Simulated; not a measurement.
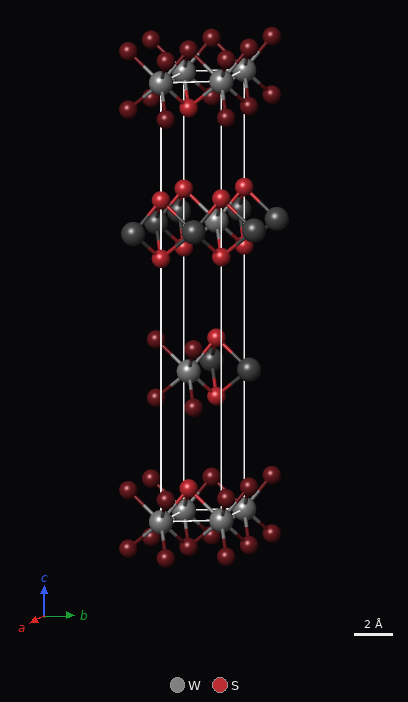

Fig. 1: The structure as given in the input (ball-and-stick view of the cell 3 times as large as that of the calculation, set on its symmetry axes, seen slightly off an axis; neighbours outside the cell are drawn fainter). An atom can appear more than once, as a periodic image. Near neighbours in the periodic cell (some may lie outside the picture): W has 6 S at 2.44 Å; S has 3 W at 2.44 Å.

# Geometry relaxation of WS2 (part 1 of 2)

System: WS2 (3 atoms in the cell).
Method: DFT RPBE, scalar-relativistic, plane waves, PAW, spin-polarised.

The structure derives from an entry of the Crystallography Open Database. It belongs to a series of runs on one base structure; here: volume 23.714 Å³/atom.

**Input**
```yaml
crystal:
  lattice:
    - [1.611495641, 0.9303974421, 7.9081931556]
    - [-1.611495641, 0.9303974421, 7.9081931556]
    - [0.0, -1.8607948842, 7.9081931556]
  atoms:
    - { symbol: W, position: [-0.0006776684, -0.0006776684, -0.0006776684], spin: 0.05 }
    - { symbol: S, position: [0.7325506415, 0.7325506415, 0.7325506415] }
    - { symbol: S, position: [0.5994270269, 0.5994270269, 0.5994270269] }
basis:
  ecutwfc: 420
  ecutrho_ratio: 4
kpoints:
  mp_grid: { grid: [8, 8, 8] }
hamiltonian:
  xc: rpbe
scf:
  occupations: { method: gaussian, width: 0.05 }
output:
  forces: true
  stress: true
  eigenvalues: true
  populations: true
magnetization:
  spin_polarized: true
relax:
  f_tol: 0.01
  max_steps: 40
  cell: { stress_tol: 0.1, fix: [volume] }
```

Run on 4 threads of Arm Neoverse V1, 24 GiB of memory available, shared host.

Launch command:
```bash
dft run input.yaml --threads 4 --pin off --max-ram 8192MiB --backend cpu --events-out ev --progress --plain --runs-dir out
```

**Log**
```
basis.fft_grid_basis auto: the FFT boxes are laid along the combinations [[1, 0, -1], [0, 1, -1], [0, 0, 1]] of the cell's own vectors, 3.223, 3.223 and 8.124 Å long. The dense box has 24×24×60 points. Along the cell's own vectors, as sized, it would have 60×60×60, 6.25 times as many. Of the 6 symmetry operations that the crystal satisfies within crystal.symmetry.tolerance (time reversal apart; of a slab, those that keep its plane) the dense box along the cell's own vectors carries 6, and the one as laid loses 4 of those. basis.fft_grid_basis: typed keeps the cell's own vectors: state it where this run's energies or levels are differenced outside the engine with another run's, or held beside a run that keeps those vectors.
Engine: dft, aarch64-unknown-linux-gnu
Pseudopotentials: kind: paw
Pseudopotential: W, paw, valence charge 14, recommended cutoff 420 eV (normal), W.paw
Pseudopotential: S, paw, valence charge 6, recommended cutoff 420 eV (normal), S.paw
Functional definition: RPBE
  parameter kappa = 0.804
  parameter beta = 0.06672455060314922
  exchange = rpbe_x(kappa = kappa, mu = beta*pi^2/3)
  correlation = pbe_c(beta = beta)
Crystal: 3 atoms, lattice volume = 71.142 Å³
Basis set: ecut = 420 eV, 1437 PW (Γ), FFT grids on a1−a3, a2−a3, a3, exchange–correlation on 48×48×120 points (8 copies of the dense FFT grid, shifted against one another)
Bands: 18, of which v1, the nominal top of the filled ones, is band 13 counted from 1 (12 counted from 0)
Symmetry: 6 space group operations
Space group: R3m (ITA 160), of the structure as read, at distance tolerance 4.1e-5 Å
Magnetic group: BNS 160.65 (UNI 1295), of the structure as read, at distance tolerance 4.1e-5 Å
k-points: 65 of 512 (time reversal used)
Non-local potential: W, projectors of the file, l = 0: 3, l = 1: 2, l = 2: 2, l = 3: 1
Non-local potential: S, projectors of the file, l = 0: 2, l = 1: 2, l = 2: 2
PAW form: soft (Blöchl's): semilocal exchange-correlation on the pseudo side does not see the compensation charge
PAW frozen core: W, regenerated for the run's functional, and the local potential with it (the file was generated under x = pbe(κ = 0.804, μ = 0.2195149727645171), c = pbe(β = 0.06672455060314922))
PAW frozen core: S, regenerated for the run's functional, and the local potential with it (the file was generated under x = pbe(κ = 0.804, μ = 0.2195149727645171), c = pbe(β = 0.06672455060314922))
PAW one-centre angular grid: W, 590 points (default); XC on 64 Gauss nodes
PAW one-centre angular grid: S, 110 points (default); XC on 64 Gauss nodes
Initial density: superposition of atomic densities (chi_scale 0.1, normalization cell)
Starting moments: Σ|m| = 0.05 μB on 1 of 3 sites
Initial wavefunctions: pseudopotential atomic-orbital guess
Functional: x = rpbe, c = pbe(β = 0.06672455060314922)
SCF iter   1: F=—  HF=-12211.523720 eV  |F-HF|=—  |Δ(HF+E_count)|=         —  Δρ=2.07e-2 (↑2.07e-2 ↓2.03e-2)  dr2=1.32e0  dr2_m=2.78e-4  M=0.000 μB ∫|m|=0.024 μB  β_m=0.30  ethr=3.10e-3  ⟨swp⟩=6.8  Hψ=14109  notcnv=0
Mixer restart at iter 1: flushing history
preconditioner: auto → none  [insulator: Δε(μ)=1.761 eV  Ē_g=9.457 eV  σ=0.050 eV  W_gap=1.00  n_scr=10 (ndim 8)  ℏωp=18.7 eV  f_vac=0.208  D(μ)=0.00/eV (n_scr^D=0)  ε∞_Penn≈4.9]
SCF iter   2: F=—  HF=-12211.082012 eV  |F-HF|=—  |Δ(HF+E_count)|=   4.42e-1  Δρ=1.22e-2 (↑1.22e-2 ↓1.19e-2)  dr2=3.16e-1  dr2_m=1.49e-4  M=0.000 μB ∫|m|=0.020 μB  β_m=0.43  ethr=3.10e-3  ⟨swp⟩=2.4  Hψ=4753  notcnv=0  defer=130
SCF iter   3: F=—  HF=-12210.989395 eV  |F-HF|=—  |Δ(HF+E_count)|=   9.26e-2  Δρ=4.25e-3 (↑4.20e-3 ↓4.25e-3)  dr2=2.59e-2  dr2_m=3.52e-5  M=0.000 μB ∫|m|=0.013 μB  β_m=0.70  ethr=1.22e-3  ⟨swp⟩=2.7  Hψ=4265  notcnv=0  defer=130
SCF iter   4: F=—  HF=-12211.062220 eV  |F-HF|=—  |Δ(HF+E_count)|=         —  Δρ=6.50e-4 (↑5.15e-4 ↓6.50e-4)  dr2=2.27e-3  dr2_m=7.20e-6  M=0.000 μB ∫|m|=0.003 μB  β_m=0.70  ethr=9.95e-5  ⟨swp⟩=3.5  Hψ=5418  notcnv=0  defer=130
Mixer restart at iter 4: flushing history
SCF iter   5: F=—  HF=-12211.068360 eV  |F-HF|=—  |Δ(HF+E_count)|=   6.14e-3  Δρ=4.40e-4 (↑4.35e-4 ↓4.40e-4)  dr2=1.97e-3  dr2_m=1.68e-6  M=0.000 μB ∫|m|=0.002 μB  β_m=0.57  ethr=8.72e-6  ⟨swp⟩=2.9  Hψ=4441  notcnv=0  defer=130
SCF iter   6: F=—  HF=-12211.067828 eV  |F-HF|=—  |Δ(HF+E_count)|=   5.32e-4  Δρ=3.15e-4 (↑2.52e-4 ↓3.15e-4)  dr2=8.15e-4  dr2_m=1.18e-6  M=0.000 μB ∫|m|=0.001 μB  β_m=0.52  ethr=7.56e-6  ⟨swp⟩=2.0  Hψ=3165  notcnv=0  defer=130
SCF iter   7: F=—  HF=-12211.068745 eV  |F-HF|=—  |Δ(HF+E_count)|=   9.17e-4  Δρ=2.12e-4 (↑1.71e-4 ↓2.12e-4)  dr2=4.54e-4  dr2_m=4.16e-7  M=0.000 μB ∫|m|=0.001 μB  β_m=0.44  ethr=3.13e-6  ⟨swp⟩=2.4  Hψ=3255  notcnv=0  defer=130
SCF iter   8: F=—  HF=-12211.069370 eV  |F-HF|=—  |Δ(HF+E_count)|=   6.25e-4  Δρ=4.85e-5 (↑4.85e-5 ↓4.68e-5)  dr2=1.00e-5  dr2_m=7.13e-9  M=0.000 μB ∫|m|=0.000 μB  β_m=0.47  ethr=1.74e-6  ⟨swp⟩=2.1  Hψ=3538  notcnv=0  defer=130
SCF iter   9: F=—  HF=-12211.069376 eV  |F-HF|=—  |Δ(HF+E_count)|=   5.77e-6  Δρ=2.60e-5 (↑2.45e-5 ↓2.60e-5)  dr2=1.87e-6  dr2_m=3.09e-9  M=0.000 μB ∫|m|=0.000 μB  β_m=0.60  ethr=3.85e-8  ⟨swp⟩=2.1  Hψ=3485  notcnv=0  defer=130
SCF iter  10: F=—  HF=-12211.069385 eV  |F-HF|=—  |Δ(HF+E_count)|=   8.81e-6  Δρ=5.48e-6 (↑5.43e-6 ↓5.48e-6)  dr2=3.59e-8  dr2_m=2.45e-10  M=0.000 μB ∫|m|=0.000 μB  β_m=0.65  ethr=7.17e-9  ⟨swp⟩=2.9  Hψ=4758  notcnv=0  defer=130
SCF iter  11: F=-12211.069385 eV  HF=-12211.069385 eV  |F-HF|=1.84e-8  |Δ(HF+E_count)|=   2.03e-8  Δρ=1.86e-6 (↑1.65e-6 ↓1.86e-6)  dr2=2.11e-8  dr2_m=1.90e-11  M=0.000 μB ∫|m|=0.000 μB  ethr=1.38e-10  ⟨swp⟩=9.6  Hψ=11585  notcnv=0
WARN: the starting moments were not kept: the SCF closed with an absolute magnetisation of 4.6e-6 μB, where they sum to 0.05 μB in size (1 site). That is at most 0.1 of that sum. Measured as dr2_m measures the in/out step, that magnetisation stands 2.1e-12 eV from none, at or under the dr2_threshold of 1.0e-7 eV: it is no larger than a step whose dr2_m would equal this threshold. The system may hold no moment; this SCF shows only that its start led to no more than that. To try another start: raise the starting moments (crystal.atoms[].spin, magnetization.per_species, magnetization.initial_magnetization, or on a non-collinear deck that types none of these the spinor_matrix: blocks that start its atoms; where the total moment is fixed, keep their sum and leave initial_magnetization as it is; typed ones take the place of any that the run laid by itself, positive ones on a crystal's lanthanoids without a Hubbard term where scf.initial_density.shell_occupations: [] is typed) or, if the notice of its spin-set hold's release reads "site moments contracting" or "site moments show no strong build", lengthen the hold (scf.mixing.spin_hold: { on: { confirm: 4 } }). Each may lead to a state that holds a moment. A second SCF, from the converged charge density, with the starting moments and any scf.initial_density.shell_occupations laid on it anew, would have followed, and was not run: the deck does not ask for one (magnetization.retry_lost_moments is false, the default). To let it run, set magnetization.retry_lost_moments: true and run the deck again, where that key's refused combinations let it; where memory then withholds it, that run's warning says so.
SCF 1 converged in 11 iterations: F = -12211.069385 eV  dr2 = 2.11e-8
  greatest PAW one-centre occupation: 0.999 electrons in one spin orbital (limit 2), on the W atom at site 0 (counted from 0), in its partial waves of l = 0
relax step   1: F+E_penalty+E_count = -12211.06938457 eV  Δ(F+E_penalty+E_count) = +0.000e0 eV  max|allowed force component| = 2.052e-1 eV/Å  Δτ_max = 0.0000 Å  P = -1.326 GPa  Ω = 71.142 Å³  fix = [volume]  reactions: volume -1.326 GPa  (11 SCF iters, dr2 threshold 1.00e-7 eV, accepted)
Basis set: ecut = 420 eV, 1425 PW (Γ), FFT grids on a1−a3, a2−a3, a3, exchange–correlation on 48×48×120 points (8 copies of the dense FFT grid, shifted against one another)
Initial density: handed on by an earlier stage of this run
Starting moments: Σ|m| = 0.05 μB on 1 of 3 sites; this step starts from the density that it was given
Initial wavefunctions: those handed on with the density
iter 1 solved again at ethr=3.32e-6 eV; its pass at ethr=3.10e-3 eV (dr2=8.64e-4 eV) is discarded
SCF iter   1: F=—  HF=-12211.071736 eV  |F-HF|=—  |Δ(HF+E_count)|=         —  Δρ=6.94e-4 (↑6.94e-4 ↓6.94e-4)  dr2=8.87e-4  dr2_m=3.11e-8  M=0.000 μB ∫|m|=0.000 μB  β_m=0.65  ethr=3.32e-6  ⟨swp⟩=2.5  Hψ=15982  notcnv=0
preconditioner: auto → none  [insulator: Δε(μ)=1.832 eV  Ē_g=9.252 eV  σ=0.050 eV  W_gap=1.00  n_scr=10 (ndim 8)  ℏωp=18.7 eV  f_vac=0.240  D(μ)=0.00/eV (n_scr^D=0)  ε∞_Penn≈5.1]
SCF iter   2: F=—  HF=-12211.072210 eV  |F-HF|=—  |Δ(HF+E_count)|=   4.74e-4  Δρ=2.67e-4 (↑2.67e-4 ↓2.67e-4)  dr2=1.89e-4  dr2_m=6.67e-9  M=0.000 μB ∫|m|=0.000 μB  β_m=0.56  ethr=3.32e-6  ⟨swp⟩=2.0  Hψ=3458  notcnv=0
SCF iter   3: F=—  HF=-12211.072627 eV  |F-HF|=—  |Δ(HF+E_count)|=   4.17e-4  Δρ=1.12e-4 (↑1.12e-4 ↓1.11e-4)  dr2=2.03e-5  dr2_m=1.97e-9  M=0.000 μB ∫|m|=0.000 μB  β_m=0.64  ethr=7.26e-7  ⟨swp⟩=2.2  Hψ=3768  notcnv=0
SCF iter   4: F=—  HF=-12211.072735 eV  |F-HF|=—  |Δ(HF+E_count)|=   1.09e-4  Δρ=5.73e-5 (↑5.73e-5 ↓5.73e-5)  dr2=3.65e-5  dr2_m=2.54e-10  M=0.000 μB ∫|m|=0.000 μB  β_m=0.64  ethr=7.81e-8  ⟨swp⟩=2.5  Hψ=3871  notcnv=0
SCF iter   5: F=—  HF=-12211.072769 eV  |F-HF|=—  |Δ(HF+E_count)|=   3.35e-5  Δρ=2.15e-5 (↑2.15e-5 ↓2.14e-5)  dr2=2.22e-6  dr2_m=3.73e-11  M=0.000 μB ∫|m|=0.000 μB  β_m=0.71  ethr=7.81e-8  ⟨swp⟩=2.1  Hψ=3374  notcnv=0
SCF iter   6: F=—  HF=-12211.072778 eV  |F-HF|=—  |Δ(HF+E_count)|=   9.47e-6  Δρ=1.07e-5 (↑1.07e-5 ↓1.06e-5)  dr2=1.12e-6  dr2_m=2.03e-12  M=0.000 μB ∫|m|=0.000 μB  β_m=0.67  ethr=8.54e-9  ⟨swp⟩=3.3  Hψ=4788  notcnv=0
SCF iter   7: F=—  HF=-12211.072779 eV  |F-HF|=—  |Δ(HF+E_count)|=   9.50e-7  Δρ=8.05e-6 (↑8.05e-6 ↓8.04e-6)  dr2=8.14e-7  dr2_m=5.17e-13  M=0.000 μB ∫|m|=0.000 μB  β_m=0.53  ethr=4.30e-9  ⟨swp⟩=2.1  Hψ=3262  notcnv=0
SCF iter   8: F=—  HF=-12211.072780 eV  |F-HF|=—  |Δ(HF+E_count)|=   2.87e-7  Δρ=1.23e-6 (↑1.23e-6 ↓1.23e-6)  dr2=1.35e-8  dr2_m=1.76e-13  M=0.000 μB ∫|m|=0.000 μB  β_m=0.67  ethr=3.13e-9  ⟨swp⟩=2.0  Hψ=3079  notcnv=0
SCF iter   9: F=-12211.072780 eV  HF=-12211.072780 eV  |F-HF|=6.37e-11  |Δ(HF+E_count)|=   7.37e-9  Δρ=2.33e-7 (↑2.30e-7 ↓2.33e-7)  dr2=1.45e-10  dr2_m=2.67e-14  M=0.000 μB ∫|m|=0.000 μB  ethr=5.18e-11  ⟨swp⟩=1.6  Hψ=8408  notcnv=0
the starting moments were not kept: the SCF closed with an absolute magnetisation of 1.5e-7 μB, where they sum to 0.05 μB in size (1 site). That is at most 0.1 of that sum. Measured as dr2_m measures the in/out step, that magnetisation stands 2.8e-15 eV from none, at or under the dr2_threshold of 3.0e-7 eV: it is no larger than a step whose dr2_m would equal this threshold.
SCF 2 converged in 9 iterations: F = -12211.072780 eV  dr2 = 1.45e-10
relax step   2: F+E_penalty+E_count = -12211.07277969 eV  Δ(F+E_penalty+E_count) = -3.395e-3 eV  max|allowed force component| = 9.780e-2 eV/Å  Δτ_max = 0.0236 Å  P = +0.403 GPa  Ω = 71.142 Å³  energy of the carried Pulay correction = -1.706e-18 eV  fix = [volume]  reactions: volume +0.403 GPa  (9 SCF iters, dr2 threshold 3.00e-7 eV, accepted)
iter 1 solved again at ethr=3.22e-7 eV; its pass at ethr=3.10e-3 eV (dr2=8.36e-5 eV) is discarded
SCF iter   1: F=—  HF=-12211.073218 eV  |F-HF|=—  |Δ(HF+E_count)|=         —  Δρ=1.58e-4 (↑1.57e-4 ↓1.58e-4)  dr2=8.66e-5  dr2_m=2.51e-9  M=0.000 μB ∫|m|=0.000 μB  β_m=0.65  ethr=3.22e-7  ⟨swp⟩=3.0  Hψ=15138  notcnv=0
preconditioner: auto → none  [insulator: Δε(μ)=1.895 eV  Ē_g=9.222 eV  σ=0.050 eV  W_gap=1.00  n_scr=10 (ndim 8)  ℏωp=18.7 eV  f_vac=0.238  D(μ)=0.00/eV (n_scr^D=0)  ε∞_Penn≈5.1]
SCF iter   2: F=—  HF=-12211.073207 eV  |F-HF|=—  |Δ(HF+E_count)|=   1.15e-5  Δρ=9.42e-5 (↑9.42e-5 ↓9.41e-5)  dr2=8.51e-5  dr2_m=5.38e-10  M=0.000 μB ∫|m|=0.000 μB  β_m=0.38  ethr=3.22e-7  ⟨swp⟩=2.0  Hψ=3478  notcnv=0
SCF iter   3: F=—  HF=-12211.073217 eV  |F-HF|=—  |Δ(HF+E_count)|=   1.03e-5  Δρ=5.29e-5 (↑5.24e-5 ↓5.29e-5)  dr2=4.95e-6  dr2_m=5.52e-10  M=0.000 μB ∫|m|=0.000 μB  β_m=0.48  ethr=3.22e-7  ⟨swp⟩=2.0  Hψ=3102  notcnv=0
SCF iter   4: F=—  HF=-12211.073231 eV  |F-HF|=—  |Δ(HF+E_count)|=   1.40e-5  Δρ=1.67e-5 (↑1.66e-5 ↓1.67e-5)  dr2=1.08e-6  dr2_m=7.45e-11  M=0.000 μB ∫|m|=0.000 μB  β_m=0.60  ethr=1.91e-8  ⟨swp⟩=2.7  Hψ=4117  notcnv=0
SCF iter   5: F=—  HF=-12211.073235 eV  |F-HF|=—  |Δ(HF+E_count)|=   3.84e-6  Δρ=4.72e-6 (↑4.69e-6 ↓4.72e-6)  dr2=1.37e-7  dr2_m=3.79e-12  M=0.000 μB ∫|m|=0.000 μB  β_m=0.66  ethr=4.15e-9  ⟨swp⟩=2.1  Hψ=3569  notcnv=0
SCF iter   6: F=—  HF=-12211.073235 eV  |F-HF|=—  |Δ(HF+E_count)|=   5.19e-7  Δρ=2.50e-6 (↑2.50e-6 ↓2.50e-6)  dr2=6.88e-8  dr2_m=1.76e-13  M=0.000 μB ∫|m|=0.000 μB  β_m=0.58  ethr=5.28e-10  ⟨swp⟩=3.3  Hψ=4863  notcnv=0
SCF iter   7: F=-12211.073235 eV  HF=-12211.073236 eV  |F-HF|=1.11e-7  |Δ(HF+E_count)|=   7.62e-8  Δρ=3.65e-6 (↑3.64e-6 ↓3.65e-6)  dr2=1.21e-7  dr2_m=5.87e-14  M=0.000 μB ∫|m|=0.000 μB  ethr=2.65e-10  ⟨swp⟩=2.9  Hψ=8359  notcnv=0
the starting moments were not kept: the SCF closed with an absolute magnetisation of 3.4e-7 μB, where they sum to 0.05 μB in size (1 site). That is at most 0.1 of that sum. Measured as dr2_m measures the in/out step, that magnetisation stands 1.2e-14 eV from none, at or under the dr2_threshold of 3.0e-7 eV: it is no larger than a step whose dr2_m would equal this threshold.
SCF 3 converged in 7 iterations: F = -12211.073235 eV  dr2 = 1.21e-7
relax step   3: F+E_penalty+E_count = -12211.07323545 eV  Δ(F+E_penalty+E_count) = -4.558e-4 eV  max|allowed force component| = 1.726e-2 eV/Å  Δτ_max = 0.0038 Å  P = +0.092 GPa  Ω = 71.142 Å³  energy of the carried Pulay correction = +3.412e-18 eV  fix = [volume]  reactions: volume +0.092 GPa  (7 SCF iters, dr2 threshold 3.00e-7 eV, accepted)
iter 1 solved again at ethr=4.14e-8 eV; its pass at ethr=3.10e-3 eV (dr2=1.08e-5 eV) is discarded
```

The RPBE fixed-volume relaxation behind this (3 atoms in its input) took 32 s of wall time on 4 threads of Arm Neoverse V1. The machine was shared, and the program was a development build.
